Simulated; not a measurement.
# Si2Ni (Fm-3m): modes against biaxial strain in the (001) plane, part 2 of 2

Aim: how do the optical modes of Si2Ni (Fm-3m) shift and split under this strain?

DFT PBEsol, scalar-relativistic, plane waves, PAW; PAW set soft_1.

So far. Step 3 (Tight relaxation): The forces vanish by symmetry and the pressure is 0.000 GPa, within the tolerances set. The cell now holds 13.05 Å³/atom.

**4. Modes at rest**

The force constants come from the linear response of the density to a displacement.

The modes at rest are the reference of the series.

input.yaml

```yaml
crystal:
  lattice:
    - [0.0, 2.6947936977, 2.6947936977]
    - [2.6947936977, 0.0, 2.6947936977]
    - [2.6947936977, 2.6947936977, 0.0]
  atoms:
    - { symbol: Si, position: [0.25, 0.25, 0.25] }
    - { symbol: Si, position: [0.75, 0.75, 0.75] }
    - { symbol: Ni, position: [0.0, 0.0, 0.0] }
kpoints:
  mp_grid: { grid: [16, 16, 16] }
hamiltonian:
  xc: pbesol
  pseudopotentials: { kind: paw, paw: { folder: soft_1 }, xc_functional: pbe }
scf:
  occupations: { method: methfessel_paxton, width: 0.2 }
output:
  eigenvalues: true
phonons:
  method: dfpt
```

On the command line:

```bash
> dft run input.yaml --threads 4 --pin off --max-ram 10240MiB --backend cpu --events-out ev --progress --plain --runs-dir out
```

Numbers of over 12 decimals in the logs are rounded to 6 here.

The log of the run:

```text
zone centre: on kpoints.mp_grid the ground state, and the responses unless they are solved on pairs of k-points, stand on 349 of the mesh's 4096 k-points, reduced under 8 symmetry operations, with k and −k counted as one. Each operation leaves every solved displacement unchanged or reverses it
[...]
Crystal: 3 atoms, lattice volume = 39.139 Å³
Basis set: ecut = 420 eV, 749 PW (Γ), exchange–correlation on 54×54×54 points (8 copies of the dense FFT grid, shifted against one another)
Bands: 17, of which v1, the nominal top of the filled ones, is band 13 counted from 1 (12 counted from 0)
Symmetry: 48 space group operations
k-points: 349 of 4096 (irreducible under 8 space group operations, time reversal used)
[...]
SCF iter   1: F=—  HF=-7050.188545 eV  |F-HF|=—  |Δ(HF+E_count)|=         —  Δρ=8.45e-2  dr2=3.75e0  ethr=3.10e-3  ⟨swp⟩=5.3  Hψ=30135  notcnv=0
[...]
SCF iter  11: F=-7049.325919 eV  HF=-7049.325919 eV  |F-HF|=3.64e-12  |Δ(HF+E_count)|=  2.73e-12  S|Δr|=    0.00e0  Δρ=1.45e-7  dr2=7.24e-12  ethr=1.00e-12  ⟨swp⟩=6.2  Hψ=28271  notcnv=0
SCF 1 converged in 11 iterations: F = -7049.325919 eV  dr2 = 7.24e-12
[...]
DFPT response loops at Γ: preconditioner auto → Kerker (q_TF=auto, 2.549 Å⁻¹) (partly filled bands, converged f_vac=0.000); β = 1.00, the filter's whole step (`scf.mixing.beta` (0.50) is not read by the response loops under this deck's `scf.mixing.preconditioner`; to damp them name `kerker` or `kerker_dos`, under which they read `scf.mixing.beta`, and type it under 1.00, their step now; both keys bind the ground state too); Broyden in place of MSR1
SCF converged after 11 iterations
[...]
Free energy (F): -7049.325919 eV
[...]
Internal energy: -7049.325680 eV  (E = F + TS)
E sigma→0 (E₀):  -7049.325859 eV
Entropy (-TS):   -0.000238 eV (-0.079 meV/atom)
Fermi energy:    13.274194 eV
[...]
--- Band table (eV; the first three rows and the last of 349) ---
  k-point 0: bands = [... 9 lower, 9.7000, 13.0531, 15.0073, 15.0073, 15.0073, 15.4789, 15.4789, 15.4789]
  k-point 1: bands = [... 9 lower, 9.6883, 12.9823, 14.2100, 14.6319, 14.6319, 15.8693, 15.8693, 16.4046]
  k-point 2: bands = [... 9 lower, 9.6589, 12.4088, 13.8959, 14.1199, 14.1199, 16.2604, 16.2604, 17.3219]
  k-point 348: bands = [... 9 lower, 9.4745, 9.6002, 10.0423, 10.8040, 15.5183, 15.5183, 17.8402, 18.4974]
--- Phonons (Γ-DFPT): 2 representative perturbations + reference, on 349 of 4096 k-points (Σ response iterations 6) ---
  k mesh reduced under 8 symmetry operations, with k and −k counted as one. Each operation leaves every solved displacement unchanged or reverses it
  ASR residual: 6.613e-5 → 0.000e0 eV/Å²; symmetrization residual: 7.895e-7 eV/Å²
  ASR residual per site (eV/Å²): 2.73e-5 2.73e-5 6.61e-5
  Γ frequencies (cm⁻¹): 0.00 0.00 0.00 310.75 310.75 310.75 329.07 329.07 329.07
  non-analytic LO–TO correction: not included (Born effective charges unavailable; polar crystals: no LO–TO splitting at Γ)
```

It took 1.7 min on 4 threads of Intel Xeon at 2.50GHz (Skylake/Cascade Lake), shared host; peak memory 0.96 GiB.

This step gave:

- sum-rule residual before enforcement: 6.61e-5 eV/Å²
- point group: m-3m
- highest optical mode at the zone centre (no LO-TO term): 329.1 cm⁻¹
- lowest optical zone-centre mode: 310.8 cm⁻¹

Patterns of degenerate modes are one choice out of their space. The modes at Γ (shares of kinetic energy by element, %):

```tsv
mode	frequency (cm⁻¹)	symmetry	Si %	Ni %
1	0.0	acoustic	49	51
2	0.0	acoustic	49	51
3	0.0	acoustic	49	51
4	310.8	T1u	51	49
5	310.8	T1u	51	49
6	310.8	T1u	51	49
7	329.1	T2g	100	0
8	329.1	T2g	100	0
9	329.1	T2g	100	0
```

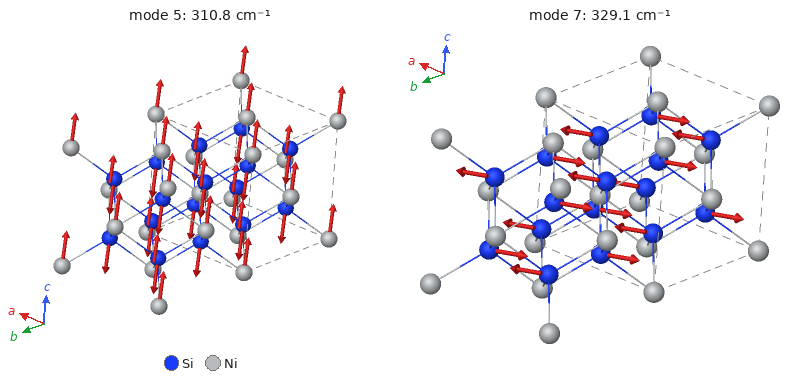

Displacement patterns of modes 5 and 7 at Γ; arrows are exaggerated. 1×2×1 conventional cells are drawn. Some periodic images of atoms are drawn too.

Before it was imposed, the acoustic sum rule was missed by 6.6e-5 eV/Å². Small misses are needed for a sound result but don't prove that mesh and cutoff are converged. The lowest optical mode is real, 311 cm⁻¹.

**5. Relaxation of a member: biaxial strain of +4 % in the (001) plane**

The cell takes a biaxial strain of +4 % in the (001) plane. The strained lengths are held, while the rest of the cell and the atoms relax.

input.yaml, the sections that differ from step 4:

```yaml
crystal:
  lattice:
    - [0.0, 2.8025854457, 2.5872388201]
    - [2.8025854457, 0.0, 2.5872388201]
    - [2.8025854457, 2.8025854457, 0.0]
  atoms:
    - { symbol: Si, position: [0.25, 0.25, 0.25] }
    - { symbol: Si, position: [0.75, 0.75, 0.75] }
    - { symbol: Ni, position: [0.0, 0.0, 0.0] }
  conventional_axes: [[-1, 1, 1], [1, -1, 1], [1, 1, -1]]
output:
  forces: true
  stress: true
  eigenvalues: true
relax:
  adjacent_minimum: "off"
  f_tol: 0.001
  max_steps: 60
  cell: { stress_tol: 0.01, fix: [a, b, gamma] }
# kpoints, hamiltonian, scf: as in step 4
# phonons: removed
```

The log of the run:

```text
[...]
Crystal: 3 atoms, lattice volume = 40.643 Å³
Basis set: ecut = 420 eV, 821 PW (Γ), exchange–correlation on 54×54×54 points (8 copies of the dense FFT grid, shifted against one another)
Bands: 17, of which v1, the nominal top of the filled ones, is band 13 counted from 1 (12 counted from 0)
Symmetry: 16 space group operations
[...]
k-points: 349 of 4096
[...]
--- Relaxed structure (4 steps of the walk, 4 accepted, 1 SCFs on fresh bases) ---
[...]
cell:  # Å, volume = 40.1654 Å³
    - [0, 2.8025854457, 2.556846]
    - [2.8025854457, 0, 2.556846]
    - [2.8025854457, 2.8025854457, 0]
  atoms:
    - { symbol: Si, position: [0.250000, 0.250000, 0.250000] }
    - { symbol: Si, position: [0.75, 0.75, 0.75] }
    - { symbol: Ni, position: [0, 0, 0] }
[key lines of the parts left out:]
SCF converged after 7 iterations
Free energy (F): -7049.272136 eV
Fermi energy:    12.747804 eV
P = ⅓ Tr σ = -3.8635 GPa (-38.635 kbar)
```

The job ended after 62 s (4 threads; peak memory 0.55 GiB).

The steps of the relaxation:

```tsv
step	energy less that of the first step (eV)	largest force component (eV/Å)	pressure (GPa)	volume (Å³)
1	0.0000	0.0000	-5.50	40.64
2	-0.0024	0.0000	-4.81	40.44
3	-0.0036	0.0000	-3.82	40.15
4	-0.0036	0.0000	-3.86	40.17
5*	-0.0035	0.0000	-3.86	40.17
```

Relaxation steps marked * repeat the geometry before them on a plane-wave basis chosen anew for their cell, so energy and pressure can jump there.

The run keeps the 16 symmetry operations that it works with, so distortions that break them were not tested.

```tsv
conventional cell, symmetrised	before	after	change
a (Å)	3.963	3.963	+0.0 %
b (Å)	3.963	3.963	+0.0 %
c (Å)	5.174	5.114	-1.2 %
volume (Å³/atom)	13.55	13.39	-1.2 %
```

Final coordinates:

```xyz
3
Lattice="0.0000 2.8026 2.5568 2.8026 0.0000 2.5568 2.8026 2.8026 0.0000" Properties=species:S:1:pos:R:3 pbc="T T T"
Si    1.4013    1.4013    1.2784
Si    4.2039    4.2039    3.8353
Ni    0.0000    0.0000    0.0000
```

Numbers from this step:

- pressure: -3.864 GPa
- volume per atom: 13.39 Å³

The forces vanish by symmetry.

The cell shrank by 1.2 % in volume.

**6. Modes of this member: biaxial strain of +4 % in the (001) plane**

The zone-centre modes follow for biaxial strain of +4 % in the (001) plane.

input.yaml, the sections that differ from step 5:

```yaml
crystal:
  lattice:
    - [0.0, 2.8025854457, 2.5568463513]
    - [2.8025854457, 0.0, 2.5568463513]
    - [2.8025854457, 2.8025854457, 0.0]
  atoms:
    - { symbol: Si, position: [0.25, 0.25, 0.25] }
    - { symbol: Si, position: [0.75, 0.75, 0.75] }
    - { symbol: Ni, position: [0.0, 0.0, 0.0] }
output:
  eigenvalues: true
phonons:
  method: dfpt
# kpoints, hamiltonian, scf: as in step 5
# relax: removed
```

The log of the run:

```text
[...]
Crystal: 3 atoms, lattice volume = 40.165 Å³
Basis set: ecut = 420 eV, 805 PW (Γ), exchange–correlation on 54×54×54 points (8 copies of the dense FFT grid, shifted against one another)
Bands: 17, of which v1, the nominal top of the filled ones, is band 13 counted from 1 (12 counted from 0)
Symmetry: 16 space group operations
k-points: 621 of 4096 (irreducible under 4 space group operations, time reversal used)
[...]
SCF iter   1: F=—  HF=-7050.135053 eV  |F-HF|=—  |Δ(HF+E_count)|=         —  Δρ=8.76e-2  dr2=3.98e0  ethr=3.10e-3  ⟨swp⟩=5.4  Hψ=53912  notcnv=0
[...]
SCF iter  12: F=-7049.272136 eV  HF=-7049.272136 eV  |F-HF|=1.82e-12  |Δ(HF+E_count)|=  3.64e-12  S|Δr|=    0.00e0  Δρ=7.38e-8  dr2=1.80e-12  ethr=1.00e-12  ⟨swp⟩=5.0  Hψ=49795  notcnv=0
the search or the solves at the SCF's close seem to have found levels that the self-consistency loop had missed (the run counts 2). By its estimate they hold under 1e-12 electrons; where the run keeps them, the occupations were computed again with them
SCF 1 converged in 12 iterations: F = -7049.272136 eV  dr2 = 1.80e-12
[...]
SCF converged after 12 iterations
[...]
Free energy (F): -7049.272136 eV
[...]
Internal energy: -7049.271544 eV  (E = F + TS)
E sigma→0 (E₀):  -7049.271988 eV
Entropy (-TS):   -0.000591 eV (-0.197 meV/atom)
Fermi energy:    12.747804 eV
[...]
--- Band table (eV; the first three rows and the last of 621) ---
  k-point 0: bands = [... 9 lower, 9.5163, 12.4576, 13.7557, 14.7020, 14.7020, 14.9088, 14.9088, 15.6797]
  k-point 1: bands = [... 9 lower, 9.5046, 12.3841, 13.4439, 14.1969, 14.2484, 15.2218, 15.3434, 16.2014]
  k-point 2: bands = [... 9 lower, 9.4739, 11.8624, 13.3041, 13.6110, 13.7363, 15.3869, 15.4608, 16.5350]
  k-point 620: bands = [... 9 lower, 9.3334, 9.3334, 9.6126, 9.7760, 12.0141, 13.8255, 20.7439, 20.7439]
[...]
ASR residual: 4.159e-5 → 0.000e0 eV/Å²; symmetrization residual: 1.344e-6 eV/Å²
  ASR residual per site (eV/Å²): 4.70e-6 4.70e-6 4.16e-5
  Γ frequencies (cm⁻¹): 0.00 0.00 0.00 276.52 276.52 285.55 294.53 294.53 394.95
[...]
```

The job ended after 3 min (4 threads; peak memory 1.5 GiB; 7.2 min of CPU time).

Numbers from this step:

| Quantity | Value |
| --- | --- |
| sum-rule residual before enforcement | 4.16e-5 eV/Å² |
| point group | 4/mmm |
| highest optical mode at the zone centre (no LO-TO term) | 394.9 cm⁻¹ |
| lowest optical zone-centre mode | 276.5 cm⁻¹ |

Patterns of degenerate modes are one choice out of their space. Modes at Γ, with each element's share of the kinetic energy:

```tsv
mode	frequency (cm⁻¹)	symmetry	Si %	Ni %
1	0.0	acoustic	49	51
2	0.0	acoustic	49	51
3	0.0	acoustic	49	51
4	276.5	Eg	100	0
5	276.5	Eg	100	0
6	285.6	A2u	51	49
7	294.5	Eu	51	49
8	294.5	Eu	51	49
9	394.9	B1g	100	0
```

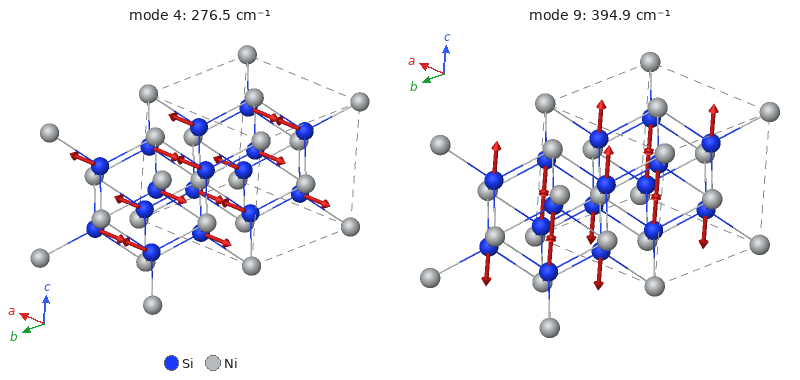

Displacement patterns of modes 4 and 9 at Γ; arrows are exaggerated. 1×2×1 conventional cells are drawn. Some periodic images of atoms are drawn too.

The lowest optical mode is real, 277 cm⁻¹, and the highest lies at 394.9 cm⁻¹.

Between step 4 and this run (strain 4 %) the value for the highest optical mode at the zone centre (no LO-TO term) moves from 329 cm⁻¹ to 395 cm⁻¹ (+20 %).

**7. Relaxation of a member: biaxial strain of -4 % in the (001) plane**

The cell takes a biaxial strain of -4 % in the (001) plane. The strained lengths are held, while the rest of the cell and the atoms relax.

input.yaml, the sections that differ from step 6:

```yaml
crystal:
  lattice:
    - [0.0, 2.5870019497, 2.809494165]
    - [2.5870019497, 0.0, 2.809494165]
    - [2.5870019497, 2.5870019497, 0.0]
  atoms:
    - { symbol: Si, position: [0.25, 0.25, 0.25] }
    - { symbol: Si, position: [0.75, 0.75, 0.75] }
    - { symbol: Ni, position: [0.0, 0.0, 0.0] }
  conventional_axes: [[-1, 1, 1], [1, -1, 1], [1, 1, -1]]
output:
  forces: true
  stress: true
  eigenvalues: true
relax:
  adjacent_minimum: "off"
  f_tol: 0.001
  max_steps: 60
  cell: { stress_tol: 0.01, fix: [a, b, gamma] }
# kpoints, hamiltonian, scf: as in step 6
# phonons: removed
```

The log of the run:

```text
[...]
Crystal: 3 atoms, lattice volume = 37.606 Å³
Basis set: ecut = 420 eV, 733 PW (Γ), exchange–correlation on 54×54×50 points (8 copies of the dense FFT grid, shifted against one another)
Bands: 17, of which v1, the nominal top of the filled ones, is band 13 counted from 1 (12 counted from 0)
Symmetry: 16 space group operations
[...]
k-points: 349 of 4096
[...]
--- Relaxed structure (4 steps of the walk, 4 accepted, 1 SCFs on fresh bases) ---
[...]
cell:  # Å, volume = 38.0843 Å³
    - [0.0, 2.5870019497, 2.845260]
    - [2.5870019497, 0.0, 2.845260]
    - [2.5870019497, 2.5870019497, 0.0]
  atoms:
    - { symbol: Si, position: [0.25, 0.25, 0.250000] }
    - { symbol: Si, position: [0.750000, 0.750000, 0.750000] }
    - { symbol: Ni, position: [0, 0, 0] }
[key lines of the parts left out:]
SCF converged after 7 iterations
Free energy (F): -7049.262668 eV
Fermi energy:    13.726412 eV
P = ⅓ Tr σ = 4.7938 GPa (47.938 kbar)
```

Run time: 55 s. Hardware: 4 threads; peak memory 0.54 GiB.

The steps of the relaxation:

```tsv
step	energy less that of the first step (eV)	largest force component (eV/Å)	pressure (GPa)	volume (Å³)
1	0.0000	0.0000	7.08	37.61
2	-0.0032	0.0000	5.97	37.83
3	-0.0044	0.0000	4.83	38.08
4	-0.0044	0.0000	4.79	38.08
5*	-0.0045	0.0000	4.79	38.08
```

Relaxation steps marked * repeat the geometry before them on a plane-wave basis chosen anew for their cell, so energy and pressure can jump there.

The run keeps the 16 symmetry operations that it works with, so distortions that break them were not tested.

```tsv
conventional cell, symmetrised	before	after	change
a (Å)	3.659	3.659	-0.0 %
b (Å)	3.659	3.659	-0.0 %
c (Å)	5.619	5.691	+1.3 %
volume (Å³/atom)	12.54	12.69	+1.3 %
```

The relaxed structure:

```cif
data_structure
_symmetry_space_group_name_H-M 'P 1'
_symmetry_Int_Tables_number 1
_cell_length_a 3.8455
_cell_length_b 3.8455
_cell_length_c 3.6586
_cell_angle_alpha 61.596
_cell_angle_beta 61.596
_cell_angle_gamma 56.809
_cell_volume 38.08
loop_
_atom_site_label
_atom_site_type_symbol
_atom_site_fract_x
_atom_site_fract_y
_atom_site_fract_z
_atom_site_occupancy
Si1 Si 0.25000 0.25000 0.25000 1
Si2 Si 0.75000 0.75000 0.75000 1
Ni3 Ni 0.00000 0.00000 0.00000 1
```

This step gave:

| Property | Result |
| --- | --- |
| pressure | 4.794 GPa |
| volume per atom | 12.69 Å³ |

The forces vanish by symmetry.

The cell grew by 1.3 % in volume.

**8. Zone-centre modes of the member: biaxial strain of -4 % in the (001) plane**

The zone-centre modes follow for biaxial strain of -4 % in the (001) plane.

input.yaml, the sections that differ from step 7:

```yaml
crystal:
  lattice:
    - [0.0, 2.5870019497, 2.8452601813]
    - [2.5870019497, 0.0, 2.8452601813]
    - [2.5870019497, 2.5870019497, 0.0]
  atoms:
    - { symbol: Si, position: [0.25, 0.25, 0.25] }
    - { symbol: Si, position: [0.75, 0.75, 0.75] }
    - { symbol: Ni, position: [0.0, 0.0, 0.0] }
output:
  eigenvalues: true
phonons:
  method: dfpt
# kpoints, hamiltonian, scf: as in step 7
# relax: removed
```

The log of the run:

```text
[...]
Crystal: 3 atoms, lattice volume = 38.084 Å³
Basis set: ecut = 420 eV, 749 PW (Γ), exchange–correlation on 54×54×54 points (8 copies of the dense FFT grid, shifted against one another)
Bands: 17, of which v1, the nominal top of the filled ones, is band 13 counted from 1 (12 counted from 0)
Symmetry: 16 space group operations
k-points: 621 of 4096 (irreducible under 4 space group operations, time reversal used)
[...]
k-point 2: bands = [... 9 lower, 10.1553, 12.7933, 14.3466, 14.5401, 14.7206, 15.8693, 16.9557, 17.3977]
  k-point 620: bands = [... 9 lower, 9.8993, 9.8993, 9.9006, 10.5273, 13.8868, 15.3477, 21.3979, 22.5118]
[...]
ASR residual: 1.999e-5 → 0.000e0 eV/Å²; symmetrization residual: 1.451e-6 eV/Å²
  ASR residual per site (eV/Å²): 5.80e-6 5.80e-6 2.00e-5
  Γ frequencies (cm⁻¹): 0.00 0.00 0.00 293.46 320.01 320.01 335.08 383.31 383.31
[...]
[key lines of the parts left out:]
SCF converged after 12 iterations
Free energy (F): -7049.262668 eV
Fermi energy:    13.726412 eV
```

Wall time 2.4 min (4 threads); peak memory 1.4 GiB.

This step gave:

```yaml
sum_rule_residual_before_enforcement: 2.00e-5 eV/Å²
highest_optical_mode_at_the_zone_centre_no_lo_to_term: 383.3 cm⁻¹
lowest_optical_zone_centre_mode: 293.5 cm⁻¹
```

Patterns of degenerate modes are one choice out of their space. Modes at Γ, with each element's share of the kinetic energy:

```tsv
mode	frequency (cm⁻¹)	symmetry	Si %	Ni %
1	0.0	acoustic	49	51
2	0.0	acoustic	49	51
3	0.0	acoustic	49	51
4	293.5	B1g	100	0
5	320.0	Eu	51	49
6	320.0	Eu	51	49
7	335.1	A2u	51	49
8	383.3	Eg	100	0
9	383.3	Eg	100	0
```

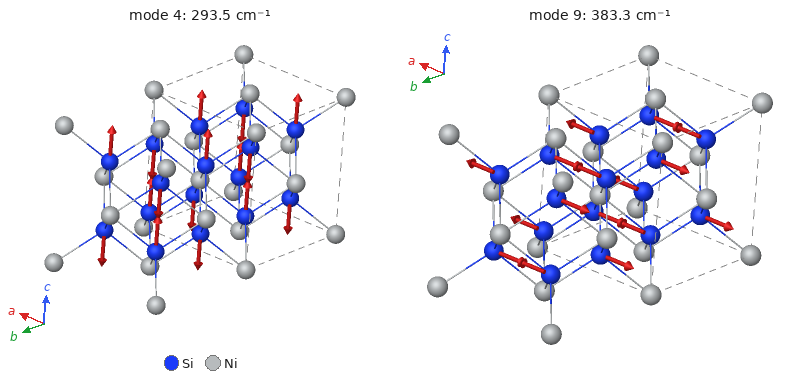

Displacement patterns of modes 4 and 9 at Γ; arrows are exaggerated. 1×2×1 conventional cells are drawn. Some periodic images of atoms are drawn too.

The lowest optical mode is real, 293 cm⁻¹, and the highest lies at 383.3 cm⁻¹.

Between step 4 and this run (strain -4 %) the value for the highest optical mode at the zone centre (no LO-TO term) moves from 329 cm⁻¹ to 383 cm⁻¹ (+16 %).

**9. The series together**

The members are set side by side, also those not shown above.

Stress is positive in compression; energies are extrapolated to zero smearing, and E0 is that at rest; the edges not held and the atoms are relaxed in each cell; all runs use 16×16×16 k points and Methfessel-Paxton smearing of 0.2 eV. State of the crystal along the series:

```tsv
strain (%)	in-plane stress (GPa)	free strain along [001] (%)	E - E0 (meV/atom)
-4	7.187	5.584	21.04
-3	4.912	4.256	11.17
-2	3.043	2.874	4.631
-1	1.386	1.457	1.085
0	-3.19e-4	0	0
1	-1.299	-1.428	1.038
2	-2.727	-2.758	4.285
3	-4.226	-3.991	9.897
4	-5.794	-5.119	17.96
```

Optical modes are counted from below at rest and tracked from member to member by their patterns, and modes that stay within 0.3 cm⁻¹ of each other stand once; labels, where given, are those at rest, then, where named, those of the strained cell; the edges not held and the atoms are relaxed in each cell; all runs use 16×16×16 k points and Methfessel-Paxton smearing of 0.2 eV. Optical modes along the series:

```tsv
strain (%)	optical mode 1 T1u to A2u single part (cm⁻¹)	optical mode 2 T1u to Eu pair part (cm⁻¹)	optical mode 3 T2g to Eg pair part (cm⁻¹)	optical mode 4 T2g single part (cm⁻¹)
-4	335.1	320	383.3	293.5
-3	328.4	317	367.7	302.5
-2	322.2	314.8	356.2	309.8
-1	316.4	312.9	342.9	316.5
0	310.8	310.8	329.1	329.1
1	304.8	308.1	317.6	345.8
2	298.7	304.5	306.1	363.1
3	292.2	300	291.6	379.9
4	285.6	294.5	276.5	394.9
```

Value and slope at zero strain of a cubic (a lower polynomial where under five rows exist) through the rows within 2 % of rest. Slopes at rest:

```tsv
mode	frequency (cm⁻¹)	shift per percent of strain (cm⁻¹)	shift per GPa of compressive stress (cm⁻¹)
optical mode 1 T1u to A2u single part	310.7	-5.77	4.41
optical mode 2 T1u to Eu pair part	310.7	-2.34	1.79
optical mode 3 T2g to Eg pair part	329.5	-12.71	9.7
optical mode 4 T2g single part	329.2	15.07	-11.51
```

**10. Outcome**

```json
{
  "members": "9",
  "highest optical mode at the zone centre (no LO-TO term), at rest": "329.1 cm⁻¹",
  "biaxial modulus in the (001) plane": "131 GPa",
  "optical mode 1 T1u to A2u single part, shift per percent": "-5.77 cm⁻¹",
  "optical mode 2 T1u to Eu pair part, shift per percent": "-2.34 cm⁻¹",
  "optical mode 3 T2g to Eg pair part, shift per percent": "-12.71 cm⁻¹",
  "optical mode 4 T2g single part, shift per percent": "15.07 cm⁻¹"
}
```

In words: The stress changes by 1.31 GPa for each percent, a biaxial modulus of 131 GPa in the (001) plane. For each percent the free edge responds with -1.45 %. The strain lowers the symmetry: the level at 329.1 cm⁻¹ splits, into 383.3 and 293.5 cm⁻¹ at -4 %. Within 2 % of rest optical mode 2 T1u to Eu pair part and optical mode 4 T2g single part bend away from a straight line, so a single slope holds only near rest. These are harmonic frequencies at zero temperature: anharmonic shifts, linewidths and thermal expansion are left out. With no gap, or one that is small against the smearing, the frequencies hang on the k mesh and the smearing, most of all near Kohn anomalies. The runs are without spin polarisation, although Ni often carries a moment. The PAW files were made for PBE; the program adapts parts of them to the functional of the run, but their partial waves stay those of PBE, an approximation that was not tested in this session. Only the zone centre was solved, so an instability at another wavevector cannot show here.

[Logs are printed without paths, hosts, clocks, repeated set-up lines and the standing remarks that a program may print on its own settings, such as how far it seeks lower states.]

[Hosts, paths, dates, database ids (printed as entryN), source tags and the programs' standing remarks are cut or masked in the printed files.]
